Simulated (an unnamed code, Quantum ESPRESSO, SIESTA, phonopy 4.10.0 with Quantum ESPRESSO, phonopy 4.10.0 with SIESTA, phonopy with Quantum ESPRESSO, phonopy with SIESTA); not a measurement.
# LiBe (Pm-3m): bases and programs for finite displacements

Aim: the phonons of LiBe (Pm-3m) from the forces of several programs and bases.

Program: Quantum ESPRESSO 7.5. Level of theory: DFT LDA, plane waves, GBRV ultrasoft pseudopotentials (first level). Results are calculated unless marked as measured.

## Step 1: The starting structure

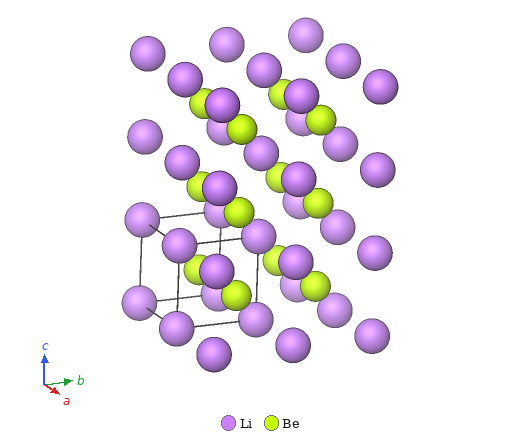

The cell as given, slightly off an axis (lithium purple, beryllium green). 2×2×3 cells are drawn. Some periodic images of atoms are drawn too.

As a file:

```cif
data_structure
_symmetry_space_group_name_H-M 'Pm-3m'
_symmetry_Int_Tables_number 221
_cell_length_a 2.8112
_cell_length_b 2.8112
_cell_length_c 2.8112
_cell_angle_alpha 90.000
_cell_angle_beta 90.000
_cell_angle_gamma 90.000
_cell_volume 22.22
loop_
_atom_site_label
_atom_site_type_symbol
_atom_site_symmetry_multiplicity
_atom_site_Wyckoff_symbol
_atom_site_fract_x
_atom_site_fract_y
_atom_site_fract_z
_atom_site_occupancy
Li1 Li 1 a 0.00000 0.00000 0.00000 1
Be1 Be 1 b 0.50000 0.50000 0.50000 1
```

## Step 2: A first look

A cheap run with smearing and empty bands tells whether the crystal has a gap, which sets the smearing width and the k meshes later on.

This step: DFT LDA, scalar-relativistic, plane waves, PAW; PAW set soft_1 (unnamed code).

Contents of input.yaml:

```yaml
crystal:
  lattice:
    - [2.811153, 0.0, 0.0]
    - [0.0, 2.811153, 0.0]
    - [0.0, 0.0, 2.811153]
  atoms:
    - { symbol: Li, position: [0.0, 0.0, 0.0] }
    - { symbol: Be, position: [0.5, 0.5, 0.5] }
kpoints:
  mp_grid: { grid: [6, 6, 6] }
hamiltonian:
  xc: lda
  pseudopotentials: { kind: paw, paw: { folder: soft_1 }, xc_functional: pbe }
scf:
  occupations: { method: gaussian, width: 0.1 }
output:
  forces: true
  stress: true
  eigenvalues: true
```

On the command line:

```console
$ dft run input.yaml --threads 4 --pin off --max-ram 9216MiB --backend cpu --events-out ev --progress --plain --runs-dir out
```

Numbers of over 12 decimals in the logs are rounded to 6 here.

Output:

```text
Engine: dft, aarch64-unknown-linux-gnu
Pseudopotentials: kind: paw
Pseudopotential: Li, paw, valence charge 3, recommended cutoff 420 eV (normal), soft_1/Li.paw
Pseudopotential: Be, paw, valence charge 2, recommended cutoff 420 eV (normal), soft_1/Be.paw
Functional definition: SPW92
  exchange = slater_x
  correlation = pw_c
Crystal: 2 atoms, lattice volume = 22.215 Å³
Basis set: ecut = 420 eV, 461 PW (Γ)
Bands: 7, of which v1, the nominal top of the filled ones, is band 3 counted from 1 (2 counted from 0)
Symmetry: 48 space group operations
Space group: Pm-3m (ITA 221), of the structure as read, at distance tolerance 2.8e-5 Å
k-points: 20 of 216
Non-local potential: Li, projectors of the file, l = 0: 3, l = 1: 2, l = 2: 1
Non-local potential: Be, projectors of the file, l = 0: 2, l = 1: 2, l = 2: 1
PAW form: soft (Blöchl's): semilocal exchange-correlation on the pseudo side does not see the compensation charge
[...]
E_aug_tail   = 0.000250  (compensation charges beyond the density's cutoff)
  E_ewald      = -119.114850
  E_core_change = 0.030287  (= ΣΔE_core)
  E_smearing   = -0.008349  (= −TS)
  E_closure    = 0.000000  (closes the sum)
  Σ components = -289.076293   (vs F -289.076293, Δ=0.00e0)
--- Forces (eV/Å), atoms counted from 1 ---
  atom   1  Li     0.00000000    -0.00000000    -0.00000000
  atom   2  Be     0.00000000    -0.00000000     0.00000000
  max |Σ_I F_I| component: 2.26e-31 eV/Å
--- Stress (GPa, compression-positive) ---
       -2.479611      -0.000000       0.000000
        0.000000      -2.479611       0.000000
        0.000000      -0.000000      -2.479611
  P = ⅓ Tr σ = -2.4796 GPa (-24.796 kbar)
--- Band table (eV; the first three rows and the last of 20) ---
  k-point 0: bands = ["-40.2770", "-2.9102", "9.5434", "9.5434", "9.5434", "14.2917", "14.2917"]
  k-point 1: bands = ["-40.2716", "-2.5623", "6.7407", "9.9901", "9.9901", "14.8136", "17.6299"]
  k-point 2: bands = ["-40.2608", "-1.5239", "3.3184", "11.2237", "11.2237", "16.3664", "18.1069"]
  k-point 19: bands = ["-40.2163", "5.8630", "5.8630", "5.8630", "8.4285", "8.4285", "8.4285"]
[key lines of the parts left out:]
SCF converged after 5 iterations
Free energy (F): -289.076293 eV
Fermi energy:    3.546006 eV
```

It took 0.8 s on 4 threads of Arm Neoverse V1, shared host; peak memory 0.23 GiB; 1 s of CPU time.

Numbers from this step:

| Item | Value |
| --- | --- |
| pressure | -2.480 GPa |
| volume per atom | 11.11 Å³ |
| gap on the k-mesh | 0 eV |

No gap opens on this mesh, so smearing is kept; the start stands at -2.5 GPa.

## Step 3: The level's own cell, Quantum ESPRESSO LDA

A level has its own equilibrium cell, which is sought here; levels that aren't relaxed below take the first one's cell. Plane waves with GBRV ultrasoft potentials: the basis doesn't move with the atoms and converges with the cutoff.

This step: DFT LDA, plane waves, GBRV ultrasoft pseudopotentials (Quantum ESPRESSO 7.5).

Contents of relax.py:

```python
import os
import numpy as np
from ase.io import read, write
from ase.calculators.espresso import Espresso, EspressoProfile
from ase.constraints import FixSymmetry
from ase.optimize import BFGS
from ase.filters import FrechetCellFilter

def calculator(label):
    return Espresso(profile=EspressoProfile(command='mpirun -n 4 pw.x -nk 4', pseudo_dir=os.path.abspath('pseudo')), directory=label,
                    pseudopotentials={'Li': 'Li.upf', 'Be': 'Be.upf'}, kpts=(14, 14, 14),
                    input_data=dict(ecutwfc=61.0, ecutrho=366.0, occupations='smearing', smearing='fd', degauss=0.00735, conv_thr=1e-10,
                                    mixing_beta=0.7, electron_maxstep=200, tprnfor=True, tstress=True))

atoms = read('POSCAR')
atoms.set_constraint(FixSymmetry(atoms, symprec=1e-3))
atoms.calc = calculator('relax')
opt = BFGS(FrechetCellFilter(atoms), trajectory='relax.traj')
if not opt.run(fmax=0.002, steps=80):
    raise RuntimeError('relaxation not converged')
print('cell', atoms.cell.cellpar().round(4), 'volume per atom', round(atoms.get_volume() / len(atoms), 4))
```

Contents of POSCAR:

```
Li Be
 1.0000000000000000
     2.8111530000000000    0.0000000000000000    0.0000000000000000
     0.0000000000000000    2.8111530000000000    0.0000000000000000
     0.0000000000000000    0.0000000000000000    2.8111530000000000
 Li  Be 
   1   1
Direct
  0.0000000000000000  0.0000000000000000  0.0000000000000000
  0.5000000000000000  0.5000000000000000  0.5000000000000000
```

On the command line:

```console
$ python relax.py
```

Output:

```text
[clock times left out]
Step          Energy          fmax
BFGS:    0     -574.663971        0.185237
BFGS:    1     -574.665390        0.172293
BFGS:    2     -574.674107        0.008113
BFGS:    3     -574.674127        0.000589
cell [ 2.7606  2.7606  2.7606 90.     90.     90.    ] volume per atom 10.5193
```

Relaxation path:

```csv
step,energy less that of the first step (eV),volume (Å³)
1,0.0000,22.22
2,-0.0014,22.13
3,-0.0101,20.99
4,-0.0102,21.04
```

```csv
"conventional cell, symmetrised",before,after,change
a (Å),2.811,2.761,-1.8 %
b (Å),2.811,2.761,-1.8 %
c (Å),2.811,2.761,-1.8 %
volume (Å³/atom),11.11,10.52,-5.3 %
```

Final coordinates:

```xyz
2
Lattice="2.7606 0.0000 0.0000 0.0000 2.7606 0.0000 0.0000 0.0000 2.7606" Properties=species:S:1:pos:R:3 pbc="T T T"
Li    0.0000    0.0000    0.0000
Be    1.3803    1.3803    1.3803
```

Worked out from the results:

- volume per atom: 10.52 Å³

The cutoff is raised for this step, since the stress converges more slowly than the forces and a low one would shrink the cell.

## Step 4: Displaced cells, Quantum ESPRESSO LDA (own cell)

Moving one atom of a 2×2×2 supercell by 0.01 Å and reading all forces gives a row of force constants; symmetry keeps the number of cells small.

Contents of forces.py:

```python
import os
import numpy as np
from ase.io import read, write
from ase.calculators.espresso import Espresso, EspressoProfile
from glob import glob

def calculator(label):
    return Espresso(profile=EspressoProfile(command='mpirun -n 4 pw.x -nk 4', pseudo_dir=os.path.abspath('pseudo')), directory=label,
                    pseudopotentials={'Li': 'Li.upf', 'Be': 'Be.upf'}, kpts=(6, 6, 6),
                    input_data=dict(ecutwfc=45.0, ecutrho=270.0, occupations='smearing', smearing='fd', degauss=0.00735, conv_thr=1e-10,
                                    mixing_beta=0.7, electron_maxstep=200, tprnfor=True, tstress=False))

forces = []
for name in sorted(glob('POSCAR-*')):
    atoms = read(name, format='vasp')
    atoms.calc = calculator(name.replace('POSCAR', 'disp'))
    forces.append(atoms.get_forces())
    print(name, 'energy', round(atoms.get_potential_energy(), 6), 'eV  largest force', round(float(abs(forces[-1]).max()), 5), 'eV/A', flush=True)
np.save('forces.npy', np.array(forces))
```

Contents of POSCAR:

```
Li Be
 1.0000000000000000
     2.7606107000000000    0.0000000000000000    0.0000000000000000
     0.0000000000000000    2.7606107000000000    0.0000000000000000
     0.0000000000000000    0.0000000000000000    2.7606107000000000
 Li  Be 
   1   1
Direct
  0.0000000000000000  0.0000000000000000  0.0000000000000000
  0.5000000000000000  0.5000000000000000  0.5000000000000000
```

Contents of displace.py:

```python
import phonopy
from phonopy.interface.calculator import read_crystal_structure, write_supercells_with_displacements

cell, info = read_crystal_structure('POSCAR', interface_mode='vasp')
ph = phonopy.Phonopy(cell, supercell_matrix=[2, 2, 2], primitive_matrix='P')
ph.generate_displacements(distance=0.01)
write_supercells_with_displacements('vasp', ph.supercell, ph.supercells_with_displacements)
ph.save('phonopy_disp.yaml')
print(len(ph.supercells_with_displacements), 'displaced supercells of', len(ph.supercell), 'atoms')
```

On the command line:

```console
$ python displace.py
$ python forces.py
```

Output:

```text
POSCAR-001 energy -4597.34328 eV  largest force 0.0541 eV/A
POSCAR-002 energy -4597.343397 eV  largest force 0.03671 eV/A
```

The largest force components lie between 0.037 and 0.054 eV/Å. The forces are taken at 45 Ry, well under the cutoff of the relaxation, so they carry a larger basis error.

## Step 5: Force constants by phonopy, Quantum ESPRESSO LDA (own cell)

Forces over shifts give the constants, symmetry fills in the rest, and the drift of the forces is removed so that the acoustic modes vanish at Γ. Only wavevectors that fit the supercell are exact.

Contents of phonons.py:

```python
import numpy as np
import phonopy

ph = phonopy.load('phonopy_disp.yaml', produce_fc=False, is_nac=False)
f = np.load('forces.npy')
ph.forces = f - f.mean(axis=1, keepdims=True)
ph.produce_force_constants()
ph.symmetrize_force_constants()
ph.run_mesh([2, 2, 2], is_gamma_center=True)
for q, w, x in zip(ph.mesh.qpoints, ph.mesh.weights, ph.mesh.frequencies):
    print('q', np.round(q, 4), 'weight', w, 'THz', np.round(x, 3))
ph.run_mesh([15, 15, 15], is_gamma_center=True)
ph.run_thermal_properties(temperatures=[100, 300], cutoff_frequency=0.05)
for t, F, S, C in zip(*ph.thermal_properties.thermal_properties):
    print(f'T {t:.0f} K  F {F:.3f} kJ/mol  S {S:.3f} J/K/mol  Cv {C:.3f} J/K/mol')
```

On the command line:

```console
$ python phonons.py
```

Output:

```text
q [0. 0. 0.] weight 1 THz [-0.    -0.     0.    17.319 17.319 17.319]
q [-0.5  0.   0. ] weight 3 THz [ 3.797 12.16  12.16  13.27  13.27  13.664]
q [-0.5 -0.5  0. ] weight 3 THz [-3.142 -3.142 12.308 13.291 16.592 16.592]
q [-0.5 -0.5 -0.5] weight 1 THz [ 8.536  8.536  8.536 15.48  15.48  15.48 ]
T 100 K  F 12.770 kJ/mol  S 7.429 J/K/mol  Cv 10.903 J/K/mol
T 300 K  F 8.779 kJ/mol  S 32.613 J/K/mol  Cv 35.517 J/K/mol
```

Numbers from this step:

```yaml
share_of_modes_beyond_3i_cm_minus1_on_the_dense_interpolated_mesh: 0.0469
lowest_frequency_on_the_path: -104.8 cm⁻¹
highest_optical_zone_centre_mode_no_lo_to_term: 577.7 cm⁻¹
lowest_optical_zone_centre_mode: 577.7 cm⁻¹
lowest_mode_on_the_q_mesh_acoustic_ones_at_the_zone_centre_apart: -104.8 cm⁻¹
```

No LO-TO term; unit eigenvectors of the mass-weighted matrix. Modes at Γ, with each element's share of the kinetic energy:

```csv
mode,frequency (cm⁻¹),symmetry,Li %,Be %
1,0.0,T1u,44,56
2,0.0,T1u,44,56
3,0.0,T1u,44,56
4,577.7,T1u,56,44
5,577.7,T1u,56,44
6,577.7,T1u,56,44
```

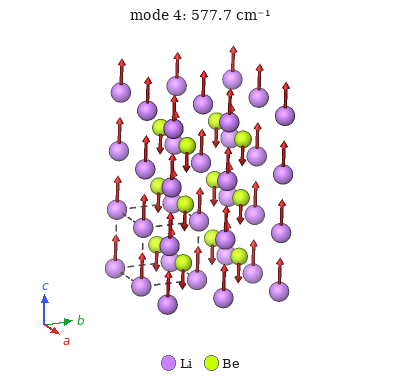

Displacement patterns of mode 4 at Γ; arrows are exaggerated. 2×2×3 cells are drawn. Some periodic images of atoms are drawn too.

Frequencies (cm⁻¹) at each irreducible wavevector; negative means imaginary. Frequencies by wavevector:

```csv
q (fractions),star,mode 1,mode 2,mode 3,mode 4,mode 5,mode 6
0 0 0,1,0,0,0,577.7,577.7,577.7
-0.5 0 0,3,126.7,405.6,405.6,442.6,442.6,455.8
-0.5 -0.5 0,3,-104.8,-104.8,410.6,443.3,553.4,553.4
-0.5 -0.5 -0.5,1,284.7,284.7,284.7,516.4,516.4,516.4
```

Phonopy, no LO-TO term. Phonon branches along the path, in cm⁻¹:

```csv
point,branch 1,branch 2,branch 3,branch 4,branch 5,branch 6
Γ,0,0,0,578,578,578
X,127,406,406,443,443,456
M,-105,-105,411,443,553,553
Γ,0,0,0,578,578,578
R,285,285,285,516,516,516
X,127,406,406,443,443,456
jump to R,285,285,285,516,516,516
M,-105,-105,411,443,553,553
```

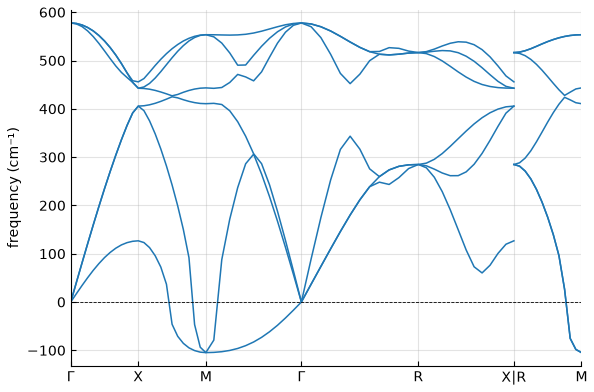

Phonon branches along the path.

The phonon density of states has structure finer than the step of the table below, so its rows give means over 25 cm⁻¹, whole bins alone (the curve runs from -115 to 605 cm⁻¹). Peaks (cm⁻¹: height): Be -55.8: 0.00319, 66.4: 0.00616, 179.6: 0.00423, 261.0: 0.00889, 306.3: 0.0086, 338.0: 0.0116, 541.7: 0.0106; Li 460.2: 0.0211, 537.1: 0.0301.

Phonopy on the run's constants, 21x21x21 mesh, Gaussian sigma 5.1 cm-1. Phonon density of states against wavenumber; means over each step; values in 1/cm⁻¹/cell:

```csv
wavenumber (cm⁻¹),Be,Li
-100,0.00147,4.4e-4
-75,0.00249,8.3e-4
-50,0.00288,9.6e-4
-25,0.00133,5.0e-4
0,3.4e-4,1.6e-4
25,0.00157,6.4e-4
50,0.00442,0.00140
75,0.00540,0.00150
100,0.00426,0.00116
125,0.00340,9.2e-4
150,0.00297,9.8e-4
175,0.00366,0.00117
200,0.00391,0.00116
225,0.00521,0.00160
250,0.00687,0.00188
275,0.00709,0.00197
300,0.00726,0.00183
325,0.00844,0.00181
350,0.00738,0.00196
375,0.00567,0.00172
400,0.00480,0.00208
425,0.00229,0.00286
450,0.00309,0.0148
475,0.00315,0.0161
500,0.00440,0.0152
525,0.00712,0.0229
550,0.00781,0.0194
575,0.00132,0.00198
```

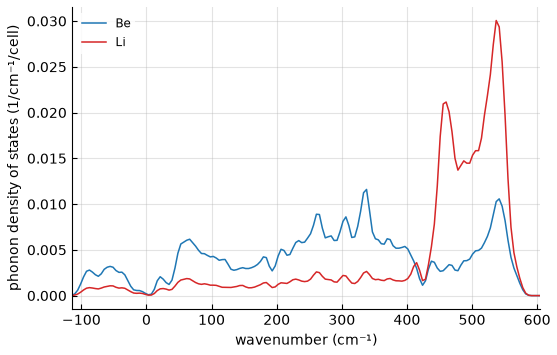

Phonon density of states, plotted against wavenumber.

The thermal lines of the log leave the imaginary modes out and are not taken as results.

The lowest mode on the 2×2×2 mesh, acoustic ones at Γ apart, is imaginary, 105i cm⁻¹.

## Step 6: Displaced cells, SIESTA LDA DZ

Strictly confined atomic orbitals (DZ) keep the basis small; forces then carry an error of the basis and a ripple from the real-space grid.

This step: DFT LDA, numerical atomic orbitals (DZ), PseudoDojo norm-conserving pseudopotentials converted to PSML (SIESTA 5.4.2).

Contents of forces.py:

```python
import os
import numpy as np
from ase.io import read, write
from ase.units import Rydberg
from ase.calculators.siesta import Siesta
from ase.calculators.siesta.parameters import Species
from glob import glob

def calculator(label):
    return Siesta(label='siesta', directory=label, command='mpirun -n 4 siesta < PREFIX.fdf > PREFIX.out', xc='PW92', basis_set='DZ',
                  energy_shift=0.002 * Rydberg, mesh_cutoff=800 * Rydberg, spin='non-polarized', pseudo_path=os.path.abspath('pseudo'), symlink_pseudos=True,
                  species=[Species(symbol=e, basis_set='DZ', pseudopotential=e + '.psml') for e in ['Li', 'Be']],
                  fdf_arguments={'kgrid.MonkhorstPack': ['7 0 0 0.0', '0 7 0 0.0', '0 0 7 0.0'], 'SCF.DM.Tolerance': 1e-6, 'MaxSCFIterations': 200, 'SCF.MustConverge': True,
                                 'ElectronicTemperature': '0.1 eV', 'SCF.Mixer.Weight': 0.2, 'SCF.Mixer.History': 8, 'Diag.ParallelOverK': True, 'PAO.Polarization.NonPerturbative': True,
                                 'Grid.CellSampling': ['0.5 0.5 0.0', '0.5 0.0 0.5', '0.0 0.5 0.5']})

forces = []
for name in sorted(glob('POSCAR-*')):
    atoms = read(name, format='vasp')
    atoms.calc = calculator(name.replace('POSCAR', 'disp'))
    forces.append(atoms.get_forces())
    print(name, 'energy', round(atoms.get_potential_energy(), 6), 'eV  largest force', round(float(abs(forces[-1]).max()), 5), 'eV/A', flush=True)
np.save('forces.npy', np.array(forces))
```

POSCAR is that of step 4.

displace.py is that of step 4.

On the command line:

```console
$ python displace.py
$ python forces.py
```

Output:

```text
POSCAR-001 energy -4513.916481 eV  largest force 0.09223 eV/A
POSCAR-002 energy -4513.916457 eV  largest force 0.0978 eV/A
```

Worked out from the results:

| Quantity | Value |
| --- | --- |
| net force left over, by displaced cell | 2.20e-4, 8.00e-5 eV/Å |

The largest force components lie between 0.092 and 0.098 eV/Å.

## Step 7: From forces to phonons, SIESTA LDA DZ

phonons.py is that of step 5.

On the command line:

```console
$ python phonons.py
```

Output:

```text
q [0. 0. 0.] weight 1 THz [-0.    -0.     0.    20.566 20.566 20.566]
q [-0.5  0.   0. ] weight 3 THz [12.722 12.722 16.154 16.154 20.194 22.209]
q [-0.5 -0.5  0. ] weight 3 THz [ 3.665  3.665 11.503 18.953 26.19  26.19 ]
q [-0.5 -0.5 -0.5] weight 1 THz [17.283 17.283 17.283 18.999 18.999 18.999]
T 100 K  F 19.127 kJ/mol  S 1.978 J/K/mol  Cv 5.628 J/K/mol
T 300 K  F 17.061 kJ/mol  S 19.973 J/K/mol  Cv 29.815 J/K/mol
```

Numbers from this step:

```
share of modes beyond 3i cm⁻¹ on the dense interpolated mesh       : 0
lowest frequency on the path                                       : 0 cm⁻¹
highest optical zone-centre mode (no LO-TO term)                   : 686 cm⁻¹
lowest optical zone-centre mode                                    : 686 cm⁻¹
lowest mode on the q mesh (acoustic ones at the zone centre apart) : 122.3 cm⁻¹
```

No LO-TO term; unit eigenvectors of the mass-weighted matrix. The modes at Γ (shares of kinetic energy by element, %):

```csv
mode,frequency (cm⁻¹),symmetry,Li %,Be %
1,0.0,T1u,44,56
2,0.0,T1u,44,56
3,0.0,T1u,44,56
4,686.0,T1u,56,44
5,686.0,T1u,56,44
6,686.0,T1u,56,44
```

Frequencies (cm⁻¹) at each irreducible wavevector; negative means imaginary. Frequencies by wavevector:

```csv
q (fractions),star,mode 1,mode 2,mode 3,mode 4,mode 5,mode 6
0 0 0,1,0,0,0,686,686,686
-0.5 0 0,3,424.4,424.4,538.8,538.8,673.6,740.8
-0.5 -0.5 0,3,122.3,122.3,383.7,632.2,873.6,873.6
-0.5 -0.5 -0.5,1,576.5,576.5,576.5,633.7,633.7,633.7
```

Phonopy, no LO-TO term. The phonon branches at the labelled points (cm⁻¹):

```csv
point,branch 1,branch 2,branch 3,branch 4,branch 5,branch 6
Γ,0,0,0,686,686,686
X,424,424,539,539,674,741
M,122,122,384,632,874,874
Γ,0,0,0,686,686,686
R,576,576,576,634,634,634
X,424,424,539,539,674,741
jump to R,576,576,576,634,634,634
M,122,122,384,632,874,874
```

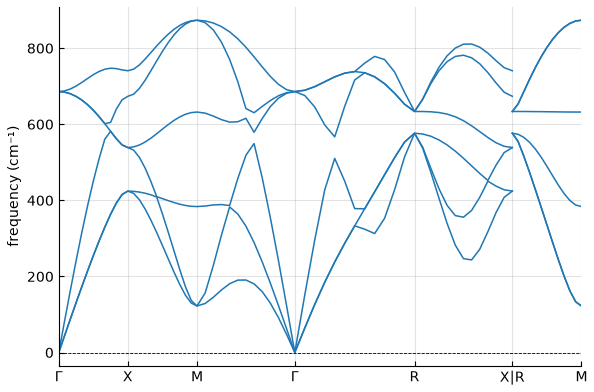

Phonon branches along the path.

The phonon density of states has structure finer than the step of the table below, so its rows give means over 50 cm⁻¹, whole bins alone (the curve runs from -10 to 909 cm⁻¹). Peaks (cm⁻¹: height): Be 244.4: 0.00628, 423.6: 0.00773, 666.4: 0.0029, 799.4: 0.00802; Li 244.4: 0.00449, 625.9: 0.0151, 782.0: 0.0086.

Phonopy on the run's constants, 21x21x21 mesh, Gaussian sigma 6.6 cm-1. Phonon density of states against wavenumber; means over each step; values in 1/cm⁻¹/cell:

```csv
wavenumber (cm⁻¹),Be,Li
50,5.1e-5,3.8e-5
100,2.1e-4,1.6e-4
150,9.5e-4,8.2e-4
200,0.00295,0.00250
250,0.00540,0.00385
300,0.00465,0.00313
350,0.00570,0.00356
400,0.00701,0.00238
450,0.00587,0.00243
500,0.00373,0.00174
550,0.00200,0.00236
600,0.00163,0.00951
650,0.00267,0.00798
700,0.00224,0.00364
750,0.00456,0.00534
800,0.00736,0.00752
850,0.00296,0.00298
```

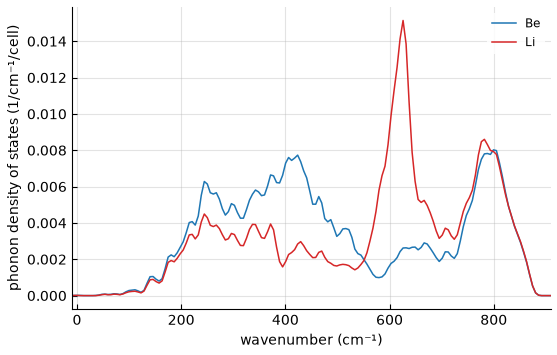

Phonon density of states, plotted against wavenumber.

The top of the spectrum, reached at another wavevector, goes from 578 cm⁻¹ in the first level to 874 cm⁻¹ in the same cell. The imaginary modes of the first level are gone.

(Part 1 of 2 ends here.)

[Host names and launcher messages were left out of these logs when they were recorded.]

[Logs are printed without paths, hosts, clocks, repeated set-up lines and the standing remarks that a program may print on its own settings, such as how far it seeks lower states.]

[Hosts, paths, dates, database ids (printed as entryN), source tags and the programs' standing remarks are cut or masked in the printed files.]
